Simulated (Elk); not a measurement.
**Ta₃N: 5 runs along one coordinate**

System: Ta₃N (4 atoms in the cell).
Method: Kohn-Sham DFT of a periodic cell, revPBE, APW+lo converged, no spin polarisation (Elk 11.2.3 (patched build)).

The 5 runs differ only in the geometry, by an even scaling of the cell at fixed fractional positions. The structure derives from a Materials Project entry.

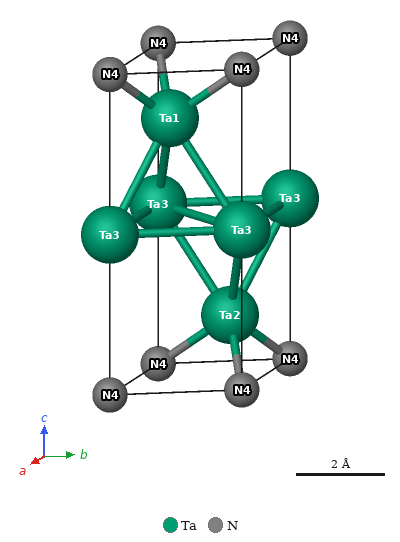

Figure 1. The structure of run 3 (ball-and-stick view of the cell of the calculation, seen slightly off an axis; atoms are numbered from 1 in the order of the input). An atom can appear more than once, as a periodic image.

### Input of run 3
```python
from ase import Atoms
from dftd3.ase import DFTD3
from dftd4.ase import DFTD4
from ase.calculators.elk import ELK, ElkProfile

atoms = Atoms(['Ta', 'Ta', 'Ta', 'N'],
              cell=[[3.0523055267, 0.0000000000, 0.0000000000],
                    [-1.5261527634, 2.6433741262, 0.0000000000],
                    [0.0000000000, 0.0000000000, 7.5739671740]],
              scaled_positions=[[0.6666666667, 0.3333333333, 0.8260700000],
                                [0.3333333333, 0.6666666667, 0.1739300000],
                                [0.0000000000, 0.0000000000, 0.5000000000],
                                [0.0000000000, 0.0000000000, 0.0000000000]],
              pbc=True)
params = {
    'tasks': [[0]],
    'xctype': 21,
    'ngridk': [8, 8, 3],
    'rgkmax': 10.0,
    'gmaxvr': 20.0,
    'lmaxapw': 10,
    'lmaxo': 10,
    'nrmtscf': 1.5,
    'nxlo': 2,
    'lorbcnd': True,
    'nempty': 8,
    'epspot': 1e-06,
    'epsengy': 1e-05,
    'maxscl': 120,
    'stype': 3,
    'swidth': 0.001837466,
    'tforce': True,
}
atoms.calc = ELK(profile=ElkProfile(command="elk", sppath="./"), directory=".", **params)
print("forces (eV/A)")
print(atoms.get_forces().round(5))
print("energy (eV)", atoms.get_potential_energy())
for name, calc in [('D3', DFTD3(method='revpbe', damping='d3zero')), ('D3(BJ)', DFTD3(method='revpbe', damping='d3bj')), ('D4', DFTD4(method='revpbe'))]:
    copy = atoms.copy()
    copy.calc = calc
    print("dispersion", name, "energy (eV)", copy.get_potential_energy())
print("Fermi level (eV)", atoms.calc.get_fermi_level())
```

Command:
```bash
OMP_NUM_THREADS=4 python run.py
```

Lattice vectors (Å) and fractional positions of run 3:
```
   3.052306    0.000000    0.000000
  -1.526153    2.643374    0.000000
   0.000000    0.000000    7.573967
Ta  0.666667  0.333333  0.826070
Ta  0.333333  0.666667  0.173930
Ta  0.000000  0.000000  0.500000
N   0.000000  0.000000  0.000000
```

Run 4 has the same physical settings and fractional positions; its lattice vectors (Å) are:
```
   3.072126    0.000000    0.000000
  -1.536063    2.660539    0.000000
   0.000000    0.000000    7.623150
```

### Results, with one run withheld

| run | volume per atom (Å³) | free energy per atom, from the lowest run given (meV) |
| --- | --- | --- |
| 1 | 14.678 | 8.30 |
| 2 | 14.978 | 0.00 |
| 3 | 15.277 | 0.90 |
| 4 | 15.577 | ? |
| 5 | 15.877 | 26.89 |

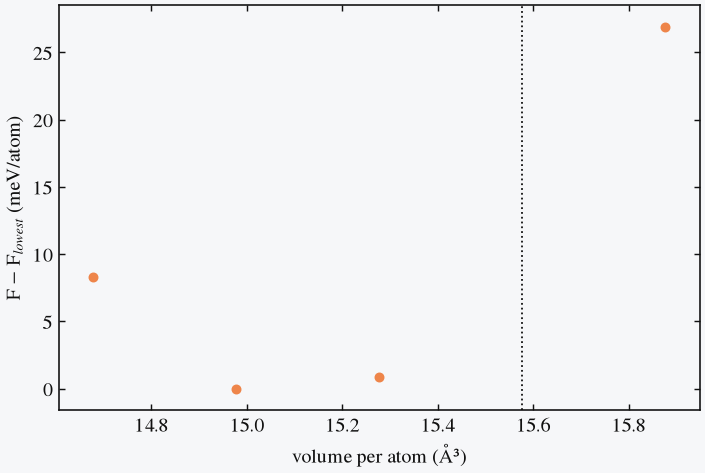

Figure 2. Free energy per atom of the runs given; the dotted line marks run 4.

Estimate the energy of run 4 from the others.

A quadratic polynomial in V^(−2/3) (the Birch–Murnaghan form), fitted to the 4 runs given, misses them by under 0.01 meV per atom. With x = V^(−2/3) − 0.16303 Å⁻², it reads F = −0.24062 − 1294.5 x + 9.4011e+05 x² (meV per atom). At run 4 it gives 10.12 meV per atom, and the run itself gives 10.16. The fit has its minimum at 15.096 Å³ per atom, where V d²F/dV² gives 238 GPa. Cell shape and fractional positions are held, so this is the stiffness under even scaling; the relaxed bulk modulus wasn't computed.

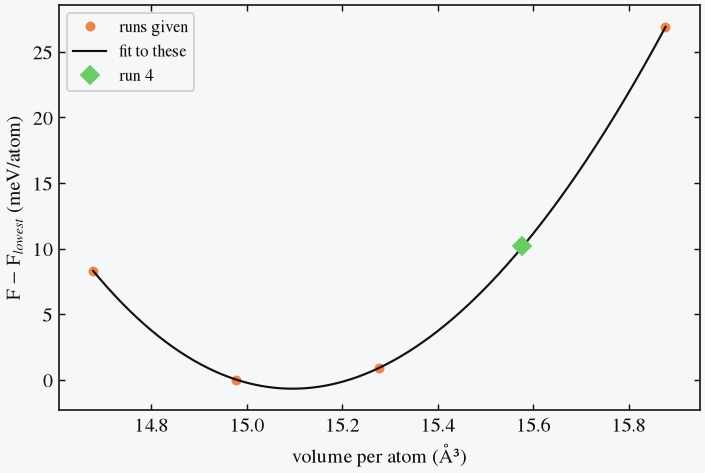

Figure 3. The fit and the withheld run.

### End of the output (run 4)
```
[...]
 total in muffin-tins        :    216.4665902
 total calculated charge     :    225.9999787
 total charge                :    226.0000000
 error                       :   0.2127112575E-04

┌──────────────────────────────┐
│ Self-consistent loop stopped │
└──────────────────────────────┘

Wrote STATE.OUT

Warning : forces can be off the total's slope at a low rgkmax or by a GGA

Forces :
 species :    1 (Ta)
  atom :    1
   Hellmann-Feynman          :     0.00000000    0.00000000    0.92581919
   IBS                       :    -0.00000000    0.00000000   -0.91991980
   total force               :    -0.00000000    0.00000000    0.00589939
   total magnitude           :     0.00589939
  atom :    2
   Hellmann-Feynman          :    -0.00000000    0.00000000   -0.92581919
   IBS                       :     0.00000000   -0.00000000    0.91991980
   total force               :     0.00000000   -0.00000000   -0.00589939
   total magnitude           :     0.00589939
  atom :    3
   Hellmann-Feynman          :    -0.00000000    0.00000000    0.00000000
   IBS                       :     0.00000000    0.00000000   -0.00000000
   total force               :     0.00000000    0.00000000   -0.00000000
   total magnitude           :     0.00000000
 species :    2 (N)
  atom :    1
   Hellmann-Feynman          :     0.00000000    0.00000000   -0.00000000
   IBS                       :     0.00000000    0.00000000    0.00000000
   total force               :     0.00000000    0.00000000    0.00000000
   total magnitude           :     0.00000000
```

The program warns: forces can be off the total's slope: 2 to 8 per cent in diamond at rgkmax 7 and under, 4e-4 Ha/bohr in iron by PBE: check them with a larger rgkmax. Spin–orbit coupling is left out, which matters for Ta.

Cost: 5 timed runs behind this (revPBE equation of state; inputs of 4 atoms) took 3.5 to 4 min of wall time each (median 3.8 min), on 4 threads of Arm Neoverse V1. The hosts were shared, so the times are rough.
